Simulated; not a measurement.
## Magnetic state of hypothetical Al4V from several starts

A self-consistent run ends on one state, which hangs on the start. Several orders of hypothetical Al4V are therefore started and their energies compared.

Main program and level: unnamed code; PBE; plane-wave spin-polarised DFT, collinear, default PAW files, relaxation of atoms and cell.

### Step 1. Starting point

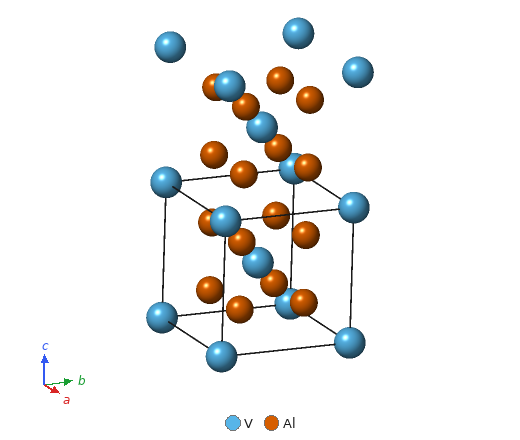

Start, viewed slightly off an axis; vanadium blue, aluminium orange. 1×1×2 cells are drawn. This picture shows the conventional cell, with its axes. Some periodic images of atoms are drawn too.

Coordinates:

```cif
data_structure
_symmetry_space_group_name_H-M 'P 1'
_symmetry_Int_Tables_number 1
_cell_length_a 4.8798
_cell_length_b 4.8798
_cell_length_c 4.8798
_cell_angle_alpha 109.471
_cell_angle_beta 109.471
_cell_angle_gamma 109.471
_cell_volume 89.45
loop_
_atom_site_label
_atom_site_type_symbol
_atom_site_fract_x
_atom_site_fract_y
_atom_site_fract_z
_atom_site_occupancy
V1 V 0.00000 0.00000 0.00000 1
Al2 Al 0.00000 0.00000 0.50000 1
Al3 Al 0.00000 0.50000 0.00000 1
Al4 Al 0.50000 0.00000 0.00000 1
Al5 Al 0.50000 0.50000 0.50000 1
```

### Step 2. Coarse relaxation

Lattice and positions are set free, within the symmetry that the program keeps.

input.yaml

```yaml
crystal:
  lattice:
    - [-2.817351, 2.817351, 2.817351]
    - [2.817351, -2.817351, 2.817351]
    - [2.817351, 2.817351, -2.817351]
  atoms:
    - { symbol: V, position: [0.0, 0.0, 0.0], spin: 1.5 }
    - { symbol: Al, position: [0.0, 0.0, 0.5] }
    - { symbol: Al, position: [0.0, 0.5, 0.0] }
    - { symbol: Al, position: [0.5, 0.0, 0.0] }
    - { symbol: Al, position: [0.5, 0.5, 0.5] }
magnetization:
  spin_polarized: true
kpoints:
  mp_grid: { grid: [8, 8, 8] }
hamiltonian:
  xc: pbe
scf:
  occupations: { method: fermi_dirac, width: 0.1 }
  lower_state_search: "off"
relax:
  adjacent_minimum: "off"
  f_tol: 0.05
  max_steps: 40
  cell: { stress_tol: 0.5 }
```

Launch:

```console
> dft run input.yaml --threads 2 --pin off --max-ram 5120MiB --backend cpu --events-out ev --progress --plain --runs-dir out
```

Numbers of over 12 decimals in the logs are rounded to 6 here.

The program printed:

```text
Engine: dft, aarch64-unknown-linux-gnu
Pseudopotentials: kind: paw
Pseudopotential: V, paw, valence charge 13, recommended cutoff 420 eV (normal), V.paw
Pseudopotential: Al, paw, valence charge 3, recommended cutoff 420 eV (normal), Al.paw
Functional definition: PBE
  parameter kappa = 0.804
  parameter beta = 0.066725
  exchange = pbe_x(kappa = kappa, mu = beta*pi^2/3)
  correlation = pbe_c(beta = beta)
Crystal: 5 atoms, lattice volume = 89.451 Å³
Basis set: ecut = 420 eV, 1745 PW (Γ), exchange–correlation on 72×72×72 points (8 copies of the dense FFT grid, shifted against one another)
Bands: 19, of which v1, the nominal top of the filled ones, is band 13 counted from 1 (12 counted from 0)
Symmetry: 48 space group operations
Space group: Im-3m (ITA 229), of the structure as read, at distance tolerance 4.5e-5 Å
Magnetic group: BNS 229.140 (UNI 1642), of the structure as read, at distance tolerance 4.5e-5 Å
k-points: 29 of 512
Non-local potential: V, projectors of the file, l = 0: 3, l = 1: 2, l = 2: 3, l = 3: 1
Non-local potential: Al, projectors of the file, l = 0: 2, l = 1: 2, l = 2: 1
PAW form: soft (Blöchl's): semilocal exchange-correlation on the pseudo side does not see the compensation charge
PAW one-centre angular grid: V, 590 points (default); XC on 64 Gauss nodes
PAW one-centre angular grid: Al, 110 points (default); XC on 64 Gauss nodes
Initial density: superposition of atomic densities (chi_scale 0.1, normalization cell)
Starting moments: Σ|m| = 1.5 μB on 1 of 5 sites
Initial wavefunctions: pseudopotential atomic-orbital guess
Functional: x = pbe(κ = 0.804, μ = 0.219515), c = pbe(β = 0.066725)
SCF iter   1: F=—  HF=-5064.794074 eV  |F-HF|=—  |Δ(HF+E_count)|=         —  Δρ=7.61e-2 (↑4.22e-2 ↓7.61e-2)  dr2=2.85e1  dr2_m=3.76e-1  M=0.900 μB ∫|m|=1.134 μB  β_m=0.30  ethr=3.10e-3  ⟨swp⟩=6.6  Hψ=5958  notcnv=0
preconditioner: auto → Kerker (q_TF=auto, 2.206 Å⁻¹)  [metal: Δε(μ)=0.007 eV  Ē_g=5.927 eV  σ=0.100 eV  W_gap=0.02  n_scr=12 (ndim 8)  ℏωp=16.2 eV  f_vac=0.000  D(μ)=4.97/eV (n_scr^D=54)]
spin=Collinear: Kerker preconditioning applied to the charge; magnetization (m = ρ↑ − ρ↓) channel mixes plain (no charge-response kernel on spin).
SCF iter   2: F=—  HF=-5062.655281 eV  |F-HF|=—  |Δ(HF+E_count)|=    2.14e0  Δρ=5.31e-2 (↑5.31e-2 ↓1.83e-2)  dr2=3.45e0  dr2_m=3.98e-1  M=0.911 μB ∫|m|=1.054 μB  β_m=0.30  ethr=3.10e-3  ⟨swp⟩=3.1  Hψ=2918  notcnv=0  defer=27
SCF iter   3: F=—  HF=-5062.076316 eV  |F-HF|=—  |Δ(HF+E_count)|=   5.79e-1  Δρ=2.41e-2 (↑2.41e-2 ↓1.81e-2)  dr2=1.98e0  dr2_m=1.52e-1  M=0.931 μB ∫|m|=1.094 μB  β_m=0.30  ethr=3.10e-3  ⟨swp⟩=2.4  Hψ=2553  notcnv=0  defer=27
SCF iter   4: F=—  HF=-5061.527835 eV  |F-HF|=—  |Δ(HF+E_count)|=   5.48e-1  Δρ=1.74e-2 (↑3.01e-3 ↓1.74e-2)  dr2=2.45e-1  dr2_m=5.44e-2  M=0.937 μB ∫|m|=1.128 μB  β_m=1.00  ethr=3.10e-3  ⟨swp⟩=2.2  Hψ=2184  notcnv=0  defer=27
SCF iter   5: F=—  HF=-5061.487153 eV  |F-HF|=—  |Δ(HF+E_count)|=   4.07e-2  Δρ=5.26e-3 (↑5.26e-3 ↓2.27e-3)  dr2=6.33e-2  dr2_m=3.96e-3  M=0.917 μB ∫|m|=1.119 μB  β_m=0.30  ethr=9.79e-4  ⟨swp⟩=2.9  Hψ=2522  notcnv=0  defer=10
SCF iter   6: F=—  HF=-5061.486239 eV  |F-HF|=—  |Δ(HF+E_count)|=   9.14e-4  Δρ=3.08e-3 (↑9.11e-4 ↓3.08e-3)  dr2=1.74e-2  dr2_m=2.50e-3  M=0.909 μB ∫|m|=1.107 μB  β_m=0.30  ethr=2.53e-4  ⟨swp⟩=1.8  Hψ=1312  notcnv=0  defer=10
Mixer restart at iter 6: flushing history
spin-set hold released at iteration 6 (site moments contracting): the magnetisation degrees of freedom join the quasi-Newton model from the next iteration; the mixer history was flushed
SCF iter   7: F=—  HF=-5061.487191 eV  |F-HF|=—  |Δ(HF+E_count)|=   9.52e-4  Δρ=2.42e-3 (↑2.42e-3 ↓1.52e-3)  dr2=1.36e-3  dr2_m=3.03e-3  M=0.898 μB ∫|m|=1.088 μB  β_m=0.54  ethr=6.95e-5  ⟨swp⟩=1.5  Hψ=1182  notcnv=0  defer=10
[...]
iter 14 did not close the SCF: its close was put off for a magnetic moment that had not settled (scf_convergence_deferred on its scf_iter line)
SCF iter  14: F=-5061.492161 eV  HF=-5061.492161 eV  |F-HF|=1.80e-10  |Δ(HF+E_count)|=   2.59e-8  Δρ=1.41e-6 (↑9.51e-7 ↓1.41e-6)  dr2=1.37e-9  dr2_m=1.01e-9  M=0.786 μB ∫|m|=0.902 μB  β_m=0.98  ethr=9.36e-11  ⟨swp⟩=1.1  Hψ=2978  notcnv=0
SCF iter  15: F=-5061.492161 eV  HF=-5061.492161 eV  |F-HF|=2.46e-11  |Δ(HF+E_count)|=   2.26e-9  Δρ=1.99e-7 (↑1.99e-7 ↓8.76e-8)  dr2=5.10e-11  dr2_m=1.21e-11  M=0.786 μB ∫|m|=0.902 μB  ethr=5.46e-12  ⟨swp⟩=1.0  Hψ=2962  notcnv=0
SCF 1 converged in 15 iterations: F = -5061.492161 eV  dr2 = 5.10e-11
[...]
relax step   1: F+E_penalty+E_count = -5061.49216128 eV  Δ(F+E_penalty+E_count) = +0.000e0 eV  max|allowed force component| = 7.844e-30 eV/Å  Δτ_max = 0.0000 Å  P = +10.457 GPa  Ω = 89.451 Å³  (15 SCF iters, dr2 threshold 1.00e-7 eV, accepted)
[...]
relax step   2: F+E_penalty+E_count = -5061.79998785 eV  Δ(F+E_penalty+E_count) = -3.078e-1 eV  max|allowed force component| = 1.145e-30 eV/Å  Δτ_max = 0.0000 Å  P = +1.220 GPa  Ω = 98.504 Å³  energy of the carried Pulay correction = -3.257e-3 eV  (10 SCF iters, dr2 threshold 5.00e-7 eV, accepted)
[...]
relax step   4: F+E_penalty+E_count = -5061.81128753 eV  Δ(F+E_penalty+E_count) = -6.029e-3 eV  max|allowed force component| = 3.062e-30 eV/Å  Δτ_max = 0.0000 Å  P = +0.248 GPa  Ω = 99.837 Å³  stress off target by 2.48e-1 GPa  SCF on the basis re-selected at this cell (its energy is not comparable with the rows above)  (5 SCF iters)
basis re-selected at this cell: Δ(F+E_penalty+E_count) = -6.029e-3 eV, ΔP = +0.081 GPa vs the last step (what re-selecting the basis moved, of the pressure what is left beyond the Pulay correction that the steps carried, after the strain that the cell walked since its last selection, with what the two solves' SCF thresholds leave and, on support functions, any second-order correction that the steps lacked; it is no m [...]
SCF converged after 5 iterations
Magnetization: 0.7560 μB (12.8780 up, 12.1220 down)
Absolute magnetization: 0.8900 μB (∫|ρ↑−ρ↓|, with the PAW one-centre terms)
Spin contamination: 0.0188 ħ² per cell (⟨S²⟩ above its minimum at these occupations)
Per-site moments (μB) at R_I (Å): [(0.519832, 1.043996), (0.00721945, 1.043996), (0.00721945, 1.043996), (0.00721945, 1.043996), (0.00721945, 1.043996)]
Free energy (F): -5061.811288 eV
Harris-Foulkes:  -5061.811288 eV  (|F-HF|=9.09e-10)
Internal energy: -5061.661807 eV  (E = F + TS)
E sigma→0 (E₀):  -5061.736547 eV
Entropy (-TS):   -0.149480 eV (-29.896 meV/atom)
Fermi energy:    5.927507 eV
--- Per-component energies (eV) ---
  E_band       = -241.599419
  E_kinetic    = 421.953928
  E_local      = -1927.955536  (includes V_loc(G=0)·N_el)
  E_nonlocal   = -1.190631
  E_hartree    = 878.208742
  E_xc         = -285.751065
  E_vxc        = -276.251221  (∫ρ·V_xc dr)
  E_paw        = -2983.574258  (= ΣΔE_a)
  E_vpaw       = -214.573806  (= ΣTr[D̂ρ^β])
  E_aug_tail   = 0.000257  (compensation charges beyond the density's cutoff)
  E_ewald      = -1163.353245
  E_smearing   = -0.149480  (= −TS)
  E_closure    = -0.000000  (closes the sum)
  Σ components = -5061.811288   (vs F -5061.811288, Δ=0.00e0)
--- Forces (eV/Å), atoms counted from 1 ---
  atom   1  V     -0.00000000     0.00000000     0.00000000
  atom   2  Al     0.00000000     0.00000000    -0.00000000
  atom   3  Al     0.00000000    -0.00000000     0.00000000
  atom   4  Al     0.00000000    -0.00000000    -0.00000000
  atom   5  Al     0.00000000     0.00000000     0.00000000
  max |Σ_I F_I| component: 4.68e-31 eV/Å
--- Stress (GPa, compression-positive) ---
        0.248253      -0.000000       0.000000
       -0.000000       0.248253      -0.000000
       -0.000000      -0.000000       0.248253
  P = ⅓ Tr σ = 0.2483 GPa (2.483 kbar)
--- Relaxed structure (3 steps of the walk, 3 accepted, 1 SCFs on fresh bases) ---
  F+E_penalty+E_count = -5061.81128753 eV   max|allowed force component| = 3.062e-30 eV/Å   (the final SCF, on the basis selected at the relaxed cell)
  cell:  # Å, volume = 99.8374 Å³
    - [-2.922432, 2.922432, 2.922432]
    - [2.922432, -2.922432, 2.922432]
    - [2.922432, 2.922432, -2.922432]
  atoms:
    - { symbol: V, position: [0, 0, 0] }
    - { symbol: Al, position: [0.0, 0.0, 0.5] }
    - { symbol: Al, position: [0.0, 0.5, 0.0] }
    - { symbol: Al, position: [0.5, 0.0, 0.0] }
    - { symbol: Al, position: [0.5, 0.5, 0.5] }
```

Run time: 13 s. Hardware: 2 threads of Arm Neoverse V2, shared host; peak memory 0.41 GiB.

Step by step:

| step | energy less that of the first step (eV) | largest force component (eV/Å) | pressure (GPa) | volume (Å³) |
| --- | --- | --- | --- | --- |
| 1 | 0.0000 | 0.0000 | 10.46 | 89.45 |
| 2 | -0.3078 | 0.0000 | 1.22 | 98.50 |
| 3 | -0.3131 | 0.0000 | 0.17 | 99.84 |
| 4* | -0.3191 | 0.0000 | 0.25 | 99.84 |

Relaxation steps marked * repeat the geometry before them on a plane-wave basis chosen anew for their cell, so energy and pressure can jump there.

The run keeps the 48 symmetry operations that it works with, so distortions that break them were not tested.

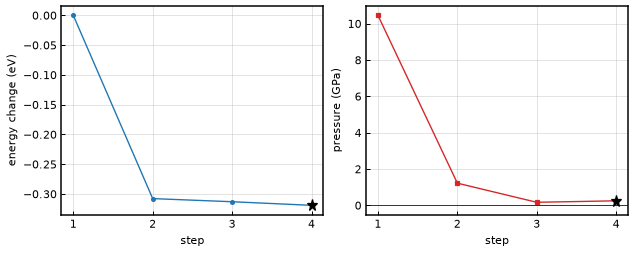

Energy and pressure along the relaxation. Stars mark steps on a basis chosen anew.

| conventional cell, symmetrised | before | after | change |
| --- | --- | --- | --- |
| a (Å) | 5.635 | 5.845 | +3.7 % |
| b (Å) | 5.635 | 5.845 | +3.7 % |
| c (Å) | 5.635 | 5.845 | +3.7 % |
| volume (Å³/atom) | 17.89 | 19.97 | +11.6 % |

The relaxation ends with a pressure of 0.25 GPa.

### Step 3. Relaxing the structure

This relaxation starts from the cell in which the run before ended, with a plane-wave basis chosen for that cell.

input.yaml, the sections that differ from step 2:

```yaml
crystal:
  lattice:
    - [-2.92243194, 2.92243194, 2.92243194]
    - [2.92243194, -2.92243194, 2.92243194]
    - [2.92243194, 2.92243194, -2.92243194]
  atoms:
    - { symbol: V, position: [0.0, 0.0, 0.0], spin: 1.5 }
    - { symbol: Al, position: [0.0, 0.0, 0.5] }
    - { symbol: Al, position: [0.0, 0.5, 0.0] }
    - { symbol: Al, position: [0.5, 0.0, 0.0] }
    - { symbol: Al, position: [0.5, 0.5, 0.5] }
kpoints:
  mp_grid: { grid: [12, 12, 12] }
relax:
  adjacent_minimum: "off"
  f_tol: 0.01
  max_steps: 60
  cell: {}
# magnetization, hamiltonian, scf: as in step 2
```

The program printed:

```text
[...]
Crystal: 5 atoms, lattice volume = 99.837 Å³
Basis set: ecut = 420 eV, 1961 PW (Γ), exchange–correlation on 72×72×72 points (8 copies of the dense FFT grid, shifted against one another)
Bands: 19, of which v1, the nominal top of the filled ones, is band 13 counted from 1 (12 counted from 0)
Symmetry: 48 space group operations
[...]
k-points: 72 of 1728
[...]
Starting moments: Σ|m| = 1.5 μB on 1 of 5 sites
[...]
SCF iter   1: F=—  HF=-5064.666756 eV  |F-HF|=—  |Δ(HF+E_count)|=         —  Δρ=6.47e-2 (↑3.90e-2 ↓6.47e-2)  dr2=2.56e1  dr2_m=2.63e-1  M=0.964 μB ∫|m|=1.286 μB  β_m=0.30  ethr=3.10e-3  ⟨swp⟩=6.5  Hψ=14854  notcnv=0
[...]
SCF iter  16: F=-5061.809787 eV  HF=-5061.809787 eV  |F-HF|=3.26e-10  |Δ(HF+E_count)|=  4.27e-10  Δρ=3.42e-7 (↑3.42e-7 ↓1.83e-7)  dr2=3.61e-10  dr2_m=1.05e-11  M=0.735 μB ∫|m|=0.863 μB  ethr=3.33e-11  ⟨swp⟩=1.2  Hψ=7398  notcnv=0
SCF 1 converged in 16 iterations: F = -5061.809787 eV  dr2 = 3.61e-10
[...]
relax step   1: F+E_penalty+E_count = -5061.80978707 eV  Δ(F+E_penalty+E_count) = +0.000e0 eV  max|allowed force component| = 1.543e-30 eV/Å  Δτ_max = 0.0000 Å  P = +0.240 GPa  Ω = 99.837 Å³  (16 SCF iters, dr2 threshold 1.00e-7 eV, accepted)
[...]
relax step   2: F+E_penalty+E_count = -5061.80992296 eV  Δ(F+E_penalty+E_count) = -1.359e-4 eV  max|allowed force component| = 1.343e-30 eV/Å  Δτ_max = 0.0000 Å  P = -0.019 GPa  Ω = 100.183 Å³  energy of the carried Pulay correction = -1.021e-4 eV  (9 SCF iters, dr2 threshold 1.44e-7 eV, accepted)
[...]
relax step   3: F+E_penalty+E_count = -5061.81001787 eV  Δ(F+E_penalty+E_count) = -9.491e-5 eV  max|allowed force component| = 1.408e-30 eV/Å  Δτ_max = 0.0000 Å  P = -0.018 GPa  Ω = 100.183 Å³  stress off target by 1.76e-2 GPa  SCF on the basis re-selected at this cell (its energy is not comparable with the rows above)  (5 SCF iters)
[...]
SCF converged after 5 iterations
Magnetization: 0.7344 μB (12.8672 up, 12.1328 down)
Absolute magnetization: 0.8635 μB (∫|ρ↑−ρ↓|, with the PAW one-centre terms)
[...]
Per-site moments (μB) at R_I (Å): [(0.505111, 1.045199), (0.00707815, 1.045199), (0.00707815, 1.045199), (0.00707815, 1.045199), (0.00707815, 1.045199)]
Free energy (F): -5061.810018 eV
[...]
Internal energy: -5061.657425 eV  (E = F + TS)
E sigma→0 (E₀):  -5061.733722 eV
Entropy (-TS):   -0.152593 eV (-30.519 meV/atom)
Fermi energy:    5.894567 eV
[...]
--- Stress (GPa, compression-positive) ---
       -0.017604       0.000000      -0.000000
        0.000000      -0.017604       0.000000
        0.000000       0.000000      -0.017604
  P = ⅓ Tr σ = -0.0176 GPa (-0.176 kbar)
--- Relaxed structure (2 steps of the walk, 2 accepted, 1 SCFs on fresh bases) ---
[...]
cell:  # Å, volume = 100.1828 Å³
    - [-2.925798, 2.925798, 2.925798]
    - [2.925798, -2.925798, 2.925798]
    - [2.925798, 2.925798, -2.925798]
  atoms:
    - { symbol: V, position: [0, 0, 0] }
    - { symbol: Al, position: [0.0, 0.0, 0.5] }
    - { symbol: Al, position: [0.0, 0.5, 0.0] }
    - { symbol: Al, position: [0.5, 0.0, 0.0] }
    - { symbol: Al, position: [0.5, 0.5, 0.5] }
```

Wall time 24 s (2 threads); peak memory 0.51 GiB.

Relaxation path:

| step | energy less that of the first step (eV) | largest force component (eV/Å) | pressure (GPa) | volume (Å³) |
| --- | --- | --- | --- | --- |
| 1 | 0.0000 | 0.0000 | 0.24 | 99.84 |
| 2 | -0.0001 | 0.0000 | -0.02 | 100.18 |
| 3* | -0.0002 | 0.0000 | -0.02 | 100.18 |

Relaxation steps marked * repeat the geometry before them on a plane-wave basis chosen anew for their cell, so energy and pressure can jump there.

Forces are held to the 48 operations that the run works with; a distortion that breaks them can't arise in this run.

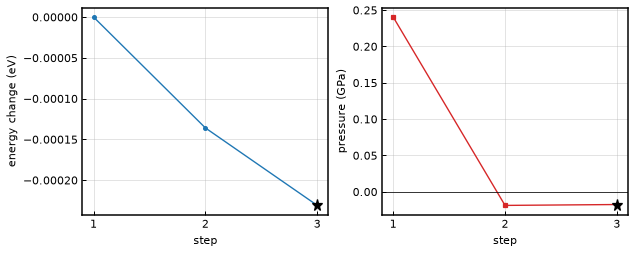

Energy and pressure along the relaxation. Stars mark steps on a basis chosen anew.

| conventional cell, symmetrised | before | after | change |
| --- | --- | --- | --- |
| a (Å) | 5.845 | 5.852 | +0.1 % |
| b (Å) | 5.845 | 5.852 | +0.1 % |
| c (Å) | 5.845 | 5.852 | +0.1 % |
| volume (Å³/atom) | 19.97 | 20.04 | +0.3 % |

### Step 4. Run 1 (ferro +)

The first start has every moment pointing the same way.

input.yaml, the sections that differ from step 3:

```yaml
crystal:
  lattice:
    - [-2.92579798, 2.92579798, 2.92579798]
    - [2.92579798, -2.92579798, 2.92579798]
    - [2.92579798, 2.92579798, -2.92579798]
  atoms:
    - { symbol: V, position: [0.0, 0.0, 0.0], spin: 1.5 }
    - { symbol: Al, position: [0.0, 0.0, 0.5] }
    - { symbol: Al, position: [0.0, 0.5, 0.0] }
    - { symbol: Al, position: [0.5, 0.0, 0.0] }
    - { symbol: Al, position: [0.5, 0.5, 0.5] }
checkpoint:
  write: ground.run
  compress: false
  write_wavefunctions: false
  write_every: 100000
# magnetization, kpoints, hamiltonian, scf: as in step 3
# relax: removed
```

The program printed:

```text
[...]
Crystal: 5 atoms, lattice volume = 100.183 Å³
Basis set: ecut = 420 eV, 1961 PW (Γ)
Bands: 19, of which v1, the nominal top of the filled ones, is band 13 counted from 1 (12 counted from 0)
Symmetry: 48 space group operations
[...]
k-points: 72 of 1728
[...]
Starting moments: Σ|m| = 1.5 μB on 1 of 5 sites
[...]
SCF iter   1: F=—  HF=-5064.654743 eV  |F-HF|=—  |Δ(HF+E_count)|=         —  Δρ=6.44e-2 (↑3.89e-2 ↓6.44e-2)  dr2=2.56e1  dr2_m=2.60e-1  M=0.965 μB ∫|m|=1.291 μB  β_m=0.30  ethr=3.10e-3  ⟨swp⟩=6.5  Hψ=14869  notcnv=0
[...]
SCF iter  17: F=-5061.810008 eV  HF=-5061.810008 eV  |F-HF|=2.46e-11  |Δ(HF+E_count)|=   4.07e-9  Δρ=1.45e-7 (↑1.45e-7 ↓1.34e-7)  dr2=6.20e-11  dr2_m=6.54e-12  M=0.734 μB ∫|m|=0.863 μB  ethr=2.34e-11  ⟨swp⟩=1.0  Hψ=7336  notcnv=0
SCF 1 converged in 17 iterations: F = -5061.810008 eV  dr2 = 6.20e-11
[...]
SCF converged after 17 iterations
Magnetization: 0.7344 μB (12.8672 up, 12.1328 down)
Absolute magnetization: 0.8635 μB (∫|ρ↑−ρ↓|, with the PAW one-centre terms)
[...]
Per-site moments (μB) at R_I (Å): [(0.505127, 1.045199), (0.00707787, 1.045199), (0.00707787, 1.045199), (0.00707787, 1.045199), (0.00707787, 1.045199)]
Free energy (F): -5061.810008 eV
[...]
Internal energy: -5061.657415 eV  (E = F + TS)
E sigma→0 (E₀):  -5061.733711 eV
Entropy (-TS):   -0.152593 eV (-30.519 meV/atom)
Fermi energy:    5.894586 eV
[...]
```

Elapsed: 12 s, on 2 threads; peak memory 0.48 GiB; 23 s of CPU time.

Reading the cycles: dr2 is the Hartree energy of the density residual (eV), the measure of convergence; HF is the Harris–Foulkes estimate of the energy, which meets the free energy F at convergence.

Site moment by atom:

| atom | site moment (μB) |
| --- | --- |
| V1 | 0.505 |
| Al2 | 0.007 |
| Al3 | 0.007 |
| Al4 | 0.007 |
| Al5 | 0.007 |

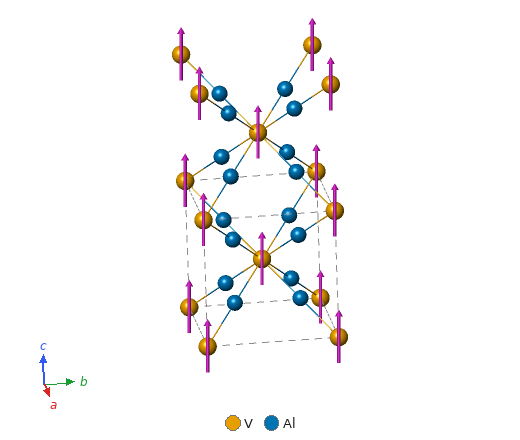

Site moment as arrows, the longest 0.505 μB. Up and down stand for the sign. Arrows give size and sign along the axis of quantisation, drawn up and down the page. 1×1×2 conventional cells are drawn. Some periodic images of atoms are drawn too.

The run ends ferromagnetic, with moments up to 0.505 μB.

[end of part 1 of 2]

[Logs and program files are shortened in this print: banners, set-up blocks, solver, clock and traceback lines can be left out without a mark of their own.]

[Logs are printed without paths, hosts, clocks, repeated set-up lines and the standing remarks that a program may print on its own settings, such as how far it seeks lower states.]

[Hosts, paths, dates, database ids (printed as entryN), source tags and the programs' standing remarks are cut or masked in the printed files.]

[Where a cell is said to come from a database of computed structures, the database is the Materials Project.]
